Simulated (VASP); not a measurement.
# The band structure of BN under strain

BN (space group P6₃/mmc, No. 194); a = 2.498 Å and c = 6.636 Å. Computed with PBEsol in VASP (12 × 12 × 4 k-points). Changes of the cell edges count from the unstrained cell. Each panel has its zero at its own valence-band top.

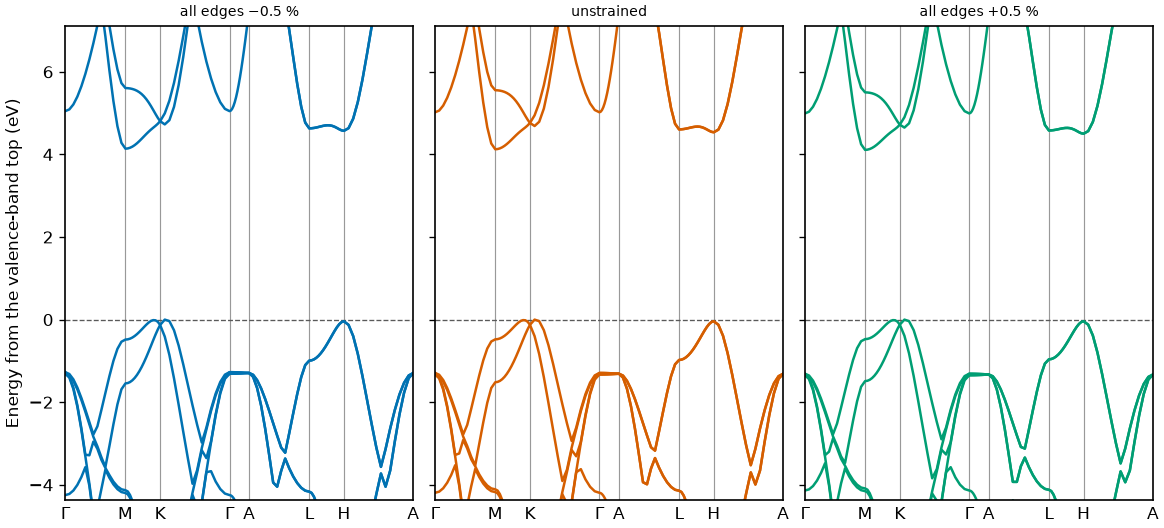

| cell | gap on the path (eV) | smallest vertical gap (eV) | valence top | conduction bottom |
| --- | --- | --- | --- | --- |
| all edges −0.5 % | 4.14 | 4.61 | between K and Γ (about 7 % of the way from K) | M |
| unstrained | 4.12 | 4.58 | between K and Γ (about 7 % of the way from K) | M |
| all edges +0.5 % | 4.11 | 4.54 | between K and Γ (about 7 % of the way from K) | M |

The gap on this path is largest at all edges −0.5 %, 4.14 eV, and smallest at all edges +0.5 %, 4.11 eV. PBEsol as a rule gives too small a gap, so the measured one is probably larger.

What the underlying runs cost (VASP, SCF and bands, PBEsol, BN, 4 atoms, k-mesh 12×12×4, cutoff 520 eV): 3 runs, 26 to 27 s each, on 4 MPI ranks of AMD EPYC 7R43 (Zen 3), shared host.
